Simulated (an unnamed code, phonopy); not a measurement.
# Grüneisen parameters and expansion of Be2C (Fm-3m), part 3 of 3

Aim: how the vibrations of Be2C shift with volume, and the expansion that follows.

Experimental results on record:
- heat capacity C_P per formula unit 43.3 J/mol/K near room temperature (given in “High-Throughput Prediction of Finite-Temperature Properties using the Quasi-Harmonic Approximation”, 2016, arXiv:1603.06924)

unnamed code; DFT PBE, scalar-relativistic, plane waves, PAW.

So far. Step 8 (Single point at a scaled cell, V/V0 0.985): The run ends at a pressure of 3.13 GPa. Step 9 (Lattice dynamics at this volume, V/V0 0.985): No mode is imaginary beyond numerical noise at the solved wavevectors. The highest zone-centre mode (no LO–TO term) moved by +1.8 % for a volume change of -1.5 %.

The database entry behind the starting cell differs from later determinations by our own check (0.1 to 0.3 % short, probably kX units), so it need not match the best structure at ambient conditions.

## 10. Single point at a scaled cell, V/V0 1.03

Symmetry fixes every atom, so a single point at the scaled cell gives the energy and pressure of this member.

The cell differs from the one that the last finished run ended in (a 3.045 → 3.091 Å, b 3.045 → 3.091 Å, c 3.045 → 3.091 Å).

Contents of input.yaml:

```yaml
crystal:
  lattice:
    - [0.0, 2.1856696326, 2.1856696326]
    - [2.1856696326, 0.0, 2.1856696326]
    - [2.1856696326, 2.1856696326, 0.0]
  atoms:
    - { symbol: Be, position: [0.25, 0.25, 0.25] }
    - { symbol: Be, position: [0.75, 0.75, 0.75] }
    - { symbol: C, position: [0.0, 0.0, 0.0] }
kpoints:
  mp_grid: { grid: [12, 12, 12] }
hamiltonian:
  xc: pbe
scf:
  occupations: { method: fixed }
output:
  forces: true
  stress: true
  eigenvalues: true
```

Run with:

```
$ dft run input.yaml --threads 4 --pin off --max-ram 8192MiB --backend cpu --events-out ev --progress --plain --runs-dir out
```

Numbers of over 12 decimals in the logs are rounded to 6 here.

What it wrote:

```text
[...]
Crystal: 3 atoms, lattice volume = 20.883 Å³
Basis set: ecut = 420 eV, 411 PW (Γ), exchange–correlation on 48×48×48 points (8 copies of the dense FFT grid, shifted against one another)
Bands: 8, of which v1, the nominal top of the filled ones, is band 4 counted from 1 (3 counted from 0)
Symmetry: 48 space group operations
[...]
k-points: 72 of 1728
[...]
Free energy (F): -437.161321 eV
[...]
Internal energy: -437.161321 eV  (E = F + TS)
E sigma→0 (E₀):  -437.161321 eV
Fermi energy:    9.253686 eV
[...]
--- Stress (GPa, compression-positive) ---
       -5.669787       0.000000      -0.000000
        0.000000      -5.669787      -0.000000
       -0.000000       0.000000      -5.669787
  P = ⅓ Tr σ = -5.6698 GPa (-56.698 kbar)
--- Band table (eV; the first three rows and the last of 72) ---
[...]
[key lines of the parts left out:]
SCF converged after 6 iterations
```

Wall time 0.4 s (4 threads of Arm Neoverse V1, shared host); peak memory 0.27 GiB.

The run ends at a pressure of -5.67 GPa.

## 11. Phonons, V/V0 1.03

The same q-mesh and k-mesh are kept at every volume, so that much of their error can cancel in the differences.

input.yaml, the sections that differ from step 10:

```yaml
output:
  eigenvalues: true
phonons:
  method: dfpt
  dielectric: true
  rigid_motions: translations
  qmesh: [4, 4, 4]
  temperatures: { t_max: 1000, t_step: 50 }
  qpath:
    path:
      - [[0.0, 0.0, 0.0], [0.5, 0.0, 0.5], [0.625, 0.25, 0.625]]
      - [[0.375, 0.375, 0.75], [0.0, 0.0, 0.0], [0.5, 0.5, 0.5], [0.5, 0.25, 0.75], [0.5, 0.0, 0.5]]
    npoints: 10
# crystal, kpoints, hamiltonian, scf: as in step 10
```

What it wrote:

```text
[...]
Crystal: 3 atoms, lattice volume = 20.883 Å³
Basis set: ecut = 420 eV, 411 PW (Γ), exchange–correlation on 48×48×48 points (8 copies of the dense FFT grid, shifted against one another)
Bands: 8, of which v1, the nominal top of the filled ones, is band 4 counted from 1 (3 counted from 0)
Symmetry: 48 space group operations
[...]
ω (cm⁻¹)  modes    IR ((D/Å)²/amu)
[...]
898.56      1            30.9190
  optical modes at Γ + LO–TO along q̂ = [0.0000, 0.0000, 1.0000]:
      ω (cm⁻¹)  modes    IR ((D/Å)²/amu)
        599.89      2            61.8380
        671.35      3             0.0000
        898.56      1            30.9190
--- Phonons (arbitrary-q DFPT): 8 irreducible q on the 4×4×4 mesh ---
[...]
interpolated dispersion: 63 rows × 9 modes
[...]
[key lines of the parts left out:]
SCF converged after 6 iterations
Free energy (F): -437.161321 eV
Fermi energy:    9.253686 eV
```

Run time: 61 s. Hardware: 4 threads; peak memory 1.1 GiB; 3.9 min of CPU time.

No mode is imaginary beyond numerical noise at the solved wavevectors. The highest zone-centre mode (no LO–TO term) moved by -3.5 % for a volume change of +3.0 %.

## 12. Single point at a scaled cell, V/V0 0.97

Symmetry fixes every atom, so a single point at the scaled cell gives the energy and pressure of this member.

The cell differs from the one that the last finished run ended in (a 3.091 → 3.030 Å, b 3.091 → 3.030 Å, c 3.091 → 3.030 Å).

input.yaml, the sections that differ from step 11:

```yaml
crystal:
  lattice:
    - [0.0, 2.1423776129, 2.1423776129]
    - [2.1423776129, 0.0, 2.1423776129]
    - [2.1423776129, 2.1423776129, 0.0]
  atoms:
    - { symbol: Be, position: [0.25, 0.25, 0.25] }
    - { symbol: Be, position: [0.75, 0.75, 0.75] }
    - { symbol: C, position: [0.0, 0.0, 0.0] }
output:
  forces: true
  stress: true
  eigenvalues: true
# kpoints, hamiltonian, scf: as in step 11
# phonons: removed
```

What it wrote:

```text
[...]
Crystal: 3 atoms, lattice volume = 19.666 Å³
Basis set: ecut = 420 eV, 387 PW (Γ), exchange–correlation on 48×48×48 points (8 copies of the dense FFT grid, shifted against one another)
Bands: 8, of which v1, the nominal top of the filled ones, is band 4 counted from 1 (3 counted from 0)
Symmetry: 48 space group operations
[...]
k-points: 72 of 1728
[...]
Free energy (F): -437.160396 eV
[...]
Internal energy: -437.160396 eV  (E = F + TS)
E sigma→0 (E₀):  -437.160396 eV
Fermi energy:    9.947979 eV
[...]
--- Stress (GPa, compression-positive) ---
        6.477952       0.000000       0.000000
        0.000000       6.477952      -0.000000
        0.000000       0.000000       6.477952
  P = ⅓ Tr σ = 6.4780 GPa (64.780 kbar)
--- Band table (eV; the first three rows and the last of 72) ---
[...]
[key lines of the parts left out:]
SCF converged after 6 iterations
```

The job ended after 0.4 s (4 threads; peak memory 0.27 GiB).

The run ends at a pressure of 6.48 GPa.

## 13. Lattice dynamics at this volume, V/V0 0.97

Phonons at this volume give one point of F(V, T); meshes stay fixed along the series.

input.yaml, the sections that differ from step 12:

```yaml
output:
  eigenvalues: true
phonons:
  method: dfpt
  dielectric: true
  rigid_motions: translations
  qmesh: [4, 4, 4]
  temperatures: { t_max: 1000, t_step: 50 }
  qpath:
    path:
      - [[0.0, 0.0, 0.0], [0.5, 0.0, 0.5], [0.625, 0.25, 0.625]]
      - [[0.375, 0.375, 0.75], [0.0, 0.0, 0.0], [0.5, 0.5, 0.5], [0.5, 0.25, 0.75], [0.5, 0.0, 0.5]]
    npoints: 10
# crystal, kpoints, hamiltonian, scf: as in step 12
```

What it wrote:

```text
[...]
Crystal: 3 atoms, lattice volume = 19.666 Å³
Basis set: ecut = 420 eV, 387 PW (Γ), exchange–correlation on 48×48×48 points (8 copies of the dense FFT grid, shifted against one another)
Bands: 8, of which v1, the nominal top of the filled ones, is band 4 counted from 1 (3 counted from 0)
Symmetry: 48 space group operations
[...]
ω (cm⁻¹)  modes    IR ((D/Å)²/amu)
[...]
957.83      1            29.8337
  optical modes at Γ + LO–TO along q̂ = [0.0000, 0.0000, 1.0000]:
      ω (cm⁻¹)  modes    IR ((D/Å)²/amu)
        669.96      2            59.6674
        721.35      3             0.0000
        957.83      1            29.8337
--- Phonons (arbitrary-q DFPT): 8 irreducible q on the 4×4×4 mesh ---
[...]
interpolated dispersion: 63 rows × 9 modes
[...]
[key lines of the parts left out:]
SCF converged after 6 iterations
Free energy (F): -437.160396 eV
Fermi energy:    9.947979 eV
```

It took 60 s on 4 threads; peak memory 1 GiB.

LO-TO term included. The phonon branches at the labelled points (cm⁻¹):

```tsv
point	branch 1	branch 2	branch 3	branch 4	branch 5	branch 6	branch 7	branch 8	branch 9
Γ	0	0	0	670	670	721	721	721	958
X	421	421	438	620	620	759	759	798	980
U	425	467	506	588	724	733	748	777	906
jump to K	425	467	506	588	724	733	748	777	906
Γ	0	0	0	670	670	721	721	721	958
L	427	427	625	625	651	700	700	813	818
W	404	460	596	596	671	748	748	830	848
X	421	421	438	620	620	759	759	798	980
```

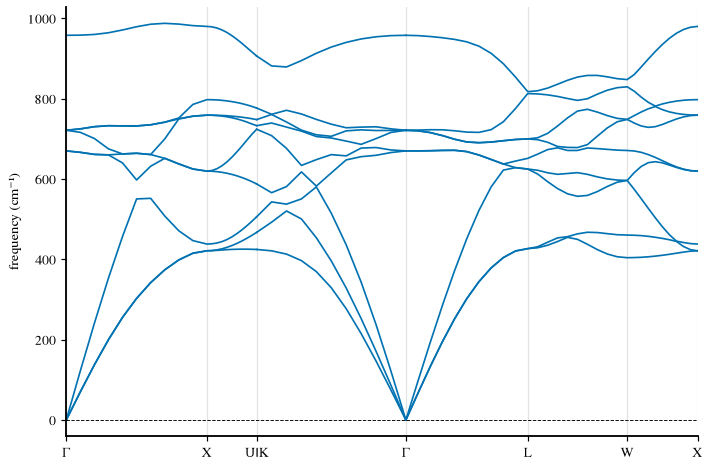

Phonon branches along the path.

No mode is imaginary beyond numerical noise at the solved wavevectors. The highest zone-centre mode (no LO–TO term) moved by +3.7 % for a volume change of -3.0 %.

## 14. A cell at another volume, V/V0 1.05

Symmetry fixes every atom, so a single point at the scaled cell gives the energy and pressure of this member.

The cell differs from the one that the last finished run ended in (a 3.030 → 3.111 Å, b 3.030 → 3.111 Å, c 3.030 → 3.111 Å).

Contents of input.yaml:

```yaml
crystal:
  lattice:
    - [0.0, 2.1997257721, 2.1997257721]
    - [2.1997257721, 0.0, 2.1997257721]
    - [2.1997257721, 2.1997257721, 0.0]
  atoms:
    - { symbol: Be, position: [0.25, 0.25, 0.25] }
    - { symbol: Be, position: [0.75, 0.75, 0.75] }
    - { symbol: C, position: [0.0, 0.0, 0.0] }
kpoints:
  mp_grid: { grid: [12, 12, 12] }
hamiltonian:
  xc: pbe
scf:
  occupations: { method: fixed }
output:
  forces: true
  stress: true
  eigenvalues: true
  write_density: true
  write_potential: true
  elf: true
  volumetric_format: npy
```

What it wrote:

```text
[...]
Crystal: 3 atoms, lattice volume = 21.288 Å³
Basis set: ecut = 420 eV, 411 PW (Γ), exchange–correlation on 48×48×48 points (8 copies of the dense FFT grid, shifted against one another)
Bands: 8, of which v1, the nominal top of the filled ones, is band 4 counted from 1 (3 counted from 0)
Symmetry: 48 space group operations
[...]
k-points: 72 of 1728
[...]
Free energy (F): -437.142674 eV
[...]
Internal energy: -437.142674 eV  (E = F + TS)
E sigma→0 (E₀):  -437.142674 eV
Fermi energy:    9.038799 eV
[...]
--- Stress (GPa, compression-positive) ---
       -9.042770       0.000000      -0.000000
       -0.000000      -9.042770      -0.000000
       -0.000000      -0.000000      -9.042770
  P = ⅓ Tr σ = -9.0428 GPa (-90.428 kbar)
--- Band table (eV; the first three rows and the last of 72) ---
[...]
[key lines of the parts left out:]
SCF converged after 6 iterations
```

Run time: 0.5 s. Hardware: 4 threads; peak memory 0.28 GiB.

The run ends at a pressure of -9.04 GPa.

## 15. Lattice dynamics at this volume, V/V0 1.05

The same q-mesh and k-mesh are kept at every volume, so that much of their error can cancel in the differences.

input.yaml, the sections that differ from step 14:

```yaml
output:
  eigenvalues: true
phonons:
  method: dfpt
  dielectric: true
  rigid_motions: translations
  qmesh: [4, 4, 4]
  temperatures: { t_max: 1000, t_step: 50 }
  qpath:
    path:
      - [[0.0, 0.0, 0.0], [0.5, 0.0, 0.5], [0.625, 0.25, 0.625]]
      - [[0.375, 0.375, 0.75], [0.0, 0.0, 0.0], [0.5, 0.5, 0.5], [0.5, 0.25, 0.75], [0.5, 0.0, 0.5]]
    npoints: 10
# crystal, kpoints, hamiltonian, scf: as in step 14
```

What it wrote:

```text
[...]
Crystal: 3 atoms, lattice volume = 21.288 Å³
Basis set: ecut = 420 eV, 411 PW (Γ), exchange–correlation on 48×48×48 points (8 copies of the dense FFT grid, shifted against one another)
Bands: 8, of which v1, the nominal top of the filled ones, is band 4 counted from 1 (3 counted from 0)
Symmetry: 48 space group operations
[...]
ω (cm⁻¹)  modes    IR ((D/Å)²/amu)
[...]
880.02      1            31.2774
  optical modes at Γ + LO–TO along q̂ = [0.0000, 0.0000, 1.0000]:
      ω (cm⁻¹)  modes    IR ((D/Å)²/amu)
        577.65      2            62.5548
        655.81      3             0.0000
        880.02      1            31.2774
--- Phonons (arbitrary-q DFPT): 8 irreducible q on the 4×4×4 mesh ---
[...]
interpolated dispersion: 63 rows × 9 modes
[...]
[key lines of the parts left out:]
SCF converged after 6 iterations
Free energy (F): -437.142674 eV
Fermi energy:    9.038799 eV
```

Elapsed: 62 s, on 4 threads; peak memory 1.1 GiB.

No mode is imaginary beyond numerical noise at the solved wavevectors. The highest zone-centre mode (no LO–TO term) moved by -5.7 % for a volume change of +5.0 %.

## 16. Mode Grüneisen parameters

This step: DFT PBE, scalar-relativistic, plane waves, PAW (phonopy 4.10.0).

Numbers from this step:

```
share of modes with a negative Grüneisen parameter : 0
```

Mean Grüneisen, by row:

```tsv
T (K)	heat-capacity-weighted mean	root mean square
50	1.181	1.224
100	1.305	1.349
200	1.323	1.358
300	1.312	1.346
500	1.301	1.333
800	1.295	1.328
```

Table of mean mode Grueneisen parameter by wavenumber:

```tsv
wavenumber (cm⁻¹)	mean mode Grueneisen parameter
16	-
80	1.07
144	1.27
240	1.16
305	1.22
369	1.35
433	1.33
529	1.31
593	1.18
657	1.48
721	1.28
818	0.984
882	0.987
946	0.929
```

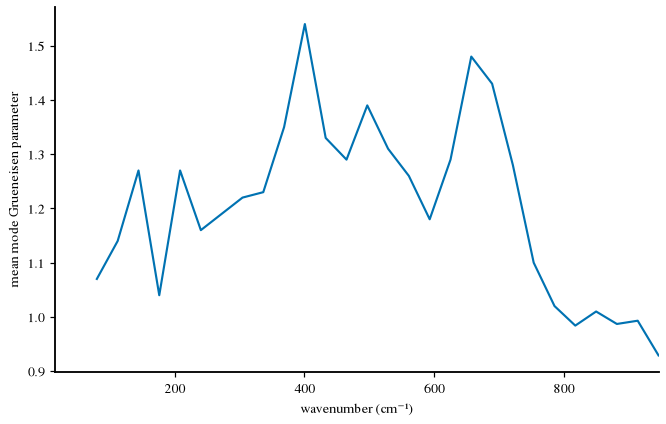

Mean mode Grueneisen parameter, plotted against wavenumber.

Volume series, by row:

```tsv
V/V0	V (Å³/atom)	pressure (GPa)	E - E0 (meV/atom)	gap (eV)	zero-point energy (meV/atom)	lowest on the path (cm⁻¹)	highest at Gamma without the LO-TO term (cm⁻¹)
0.97	6.555	6.478	4.004	1.184	118.4	0	721.4
0.985	6.657	3.126	0.999	1.177	116.1	0	708.3
1	6.758	-0.004	0	1.171	113.9	0	695.7
1.015	6.859	-2.93	0.941	1.164	111.8	0	683.4
1.03	6.961	-5.67	3.696	1.157	109.7	0	671.4
1.05	7.096	-9.043	9.912	1.148	106.9	0	655.8
```

The optical frequency at Gamma without the LO-TO term by V/V0:

```tsv
V/V0	mode 4 (cm⁻¹)	mode 7 (cm⁻¹)
0.9700	670	721
0.9850	652	708
1.0000	634	696
1.0150	617	683
1.0300	600	671
1.0500	578	656
```

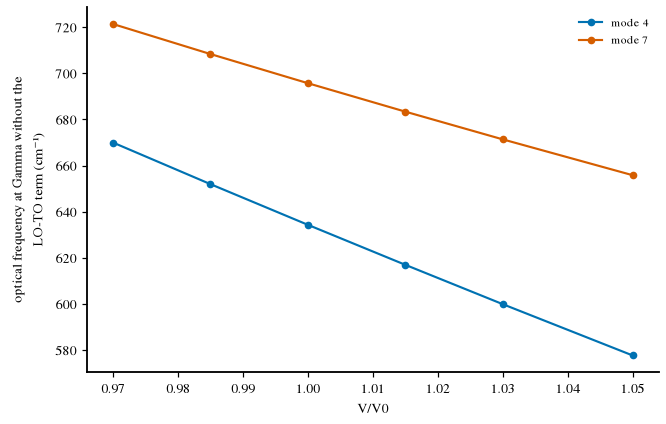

Optical frequency at Gamma without the LO-TO term against V/V0.

Grüneisen at points, by row:

```tsv
point	branch	frequency (cm⁻¹)	mode Grüneisen parameter
Γ	4	634.3	1.84
Γ	6	695.7	1.2
Γ	9	927.5	1.06
X	1	398.6	1.87
X	3	416.1	1.73
X	4	604.5	0.85
X	6	722.7	1.61
X	8	771.5	1.1
X	9	956.1	0.81
U	1	402.9	1.77
U	2	444.1	1.69
U	3	482.9	1.57
U	4	574.4	0.78
U	5	692.5	1.65
U	6	711	1.67
U	7	713	0.75
U	8	750.5	1.13
U	9	880.9	0.93
K	1	402.9	1.77
K	2	444.1	1.69
K	3	482.9	1.57
K	4	574.4	0.78
K	5	692.5	1.65
K	6	711	1.67
K	7	713	0.75
K	8	750.5	1.13
K	9	880.9	0.93
L	1	419	0.59
L	3	600.9	1.29
L	5	621.7	1.57
L	6	662	1.86
L	8	789.7	0.94
L	9	797	0.84
W	1	381.5	1.94
W	2	438.1	1.66
W	3	575.1	1.25
W	5	647.4	1.25
W	6	719.9	1.26
W	8	800.3	1.15
W	9	823.4	0.96
```

## 17. Quasi-harmonic fit by phonopy

This step gave:

```
volume expansion coefficient at 300 K : 22.56 1e-6/K
isothermal bulk modulus at 300 K      : 191.4 GPa
C_P at 300 K                          : 13.40 J/mol-atom/K
Grüneisen parameter at 300 K          : 1.348
```

Table of energy (each curve on its own zero) by volume; values in meV/atom:

```tsv
volume (Å³/atom)	static	F at 0 K	F at 300 K	F at 1300 K
6.555	4	9.58	10.3	21.3
6.657	1	4.33	4.79	11.5
6.758	0	1.13	1.31	3.77
6.859	0.94	-0.08	-0.19	-2.05
6.961	3.7	0.56	0.14	-6.08
7.096	9.91	4.03	3.18	-8.93
```

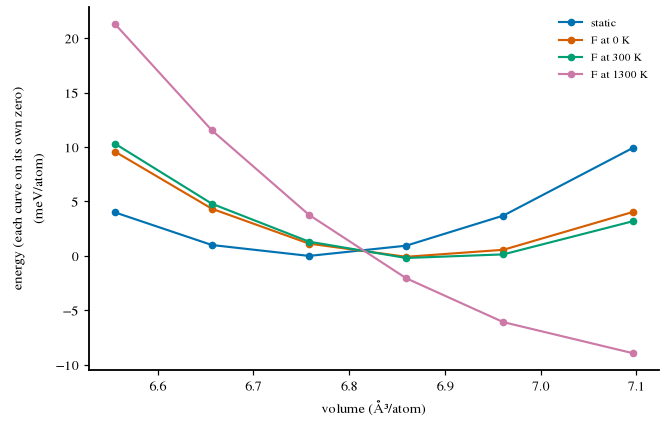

Energy (each curve on its own zero), plotted against volume.

Phonopy-qha, vinet fit of F(V) at each temperature; no electronic free energy. Qha vinet, by row:

```tsv
T (K)	fitted volume (Å³/atom)	alpha_V (1e-6/K)	B_T (GPa)	C_P (J/mol-atom/K)	Grueneisen
100	6.875	2.01	194.5	1.122	1.456
150	6.876	6.56	194.2	3.809	1.382
200	6.88	12.36	193.5	7.278	1.362
250	6.885	17.89	192.5	10.6	1.353
300	6.892	22.56	191.4	13.4	1.348
350	6.9	26.34	190.2	15.65	1.346
400	6.91	29.37	188.8	17.43	1.344
450	6.92	31.81	187.4	18.84	1.344
500	6.932	33.82	186	19.97	1.345
550	6.944	35.5	184.5	20.89	1.346
600	6.957	36.93	183	21.64	1.348
650	6.97	38.18	181.5	22.27	1.35
700	6.983	39.28	179.9	22.81	1.352
750	6.997	40.28	178.4	23.27	1.355
800	7.011	41.2	176.8	23.67	1.358
```

The volume expansion coefficient, phonopy-qha, Vinet by temperature:

```tsv
temperature (K)	volume expansion coefficient, phonopy-qha, Vinet (1e-6/K)
100	2.01
200	12.4
300	22.6
400	29.4
500	33.8
600	36.9
700	39.3
800	41.2
```

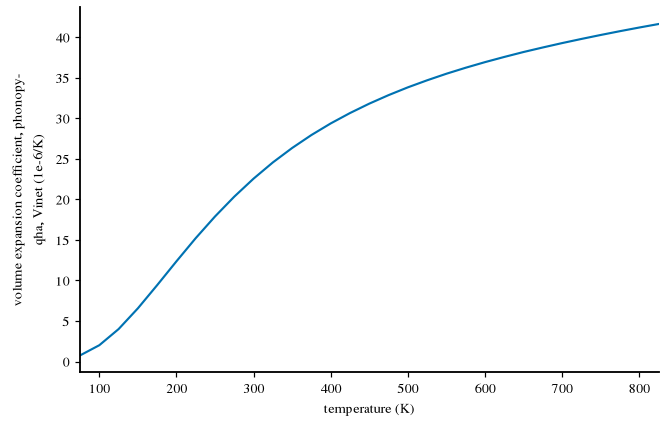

Volume expansion coefficient, phonopy-qha, Vinet against temperature.

The fit gives a volume expansion of 22.6 × 10⁻⁶/K at 300 K.

## 18. What came out

* volume expansion coefficient at 300 K: 22.56 1e-6/K
* isothermal bulk modulus at 300 K: 191.4 GPa
* C_P at 300 K: 13.40 J/mol-atom/K
* Grüneisen parameter at 300 K: 1.348
* mean mode Grüneisen parameter at 300 K: 1.31

Near room temperature Be2C expands by 22.6 × 10⁻⁶/K in volume by PBE, with C_P = 13.4 J/(mol K) per mole of atoms and B_T = 191 GPa. The table stops at 825 K because beyond it the fitted volume comes within 1 % of the largest computed cell, where the fit loses its support. C_P at room temperature is 54 % of the classical 3R an atom, so the stiffest modes are still partly frozen out. A measured heat capacity per formula unit near room temperature is 43.3 J/mol/K (arXiv:1603.06924); the calculated 40.2 J/mol/K differs by -7 %. The heat-capacity-weighted Grüneisen parameter goes from 1.18 at 50 K to 1.29 at 800 K. Weighting γ by the density of states and each mode's heat capacity at 300 K, modes below 320 cm⁻¹ give about 5 % of the sum of γC that drives the expansion, those up to 640 cm⁻¹ 58 % and the rest 36 %. Among the labelled points γ is largest for branch 1 at W (382 cm⁻¹, 1.9) and smallest for branch 1 at L (419 cm⁻¹, 0.59). The interpolation has no quadrupole term, so branches near the zone centre are less sure, since this crystal has sites that are not centres of inversion.

[Logs are printed without paths, hosts, clocks, repeated set-up lines and the standing remarks that a program may print on its own settings, such as how far it seeks lower states.]

[Hosts, paths, dates, database ids (printed as entryN), source tags and the programs' standing remarks are cut or masked in the printed files.]

[A step with changed settings may run another functional than the one named; its input shows which.]

[Of the runs on displaced cells, only some may be shown.]
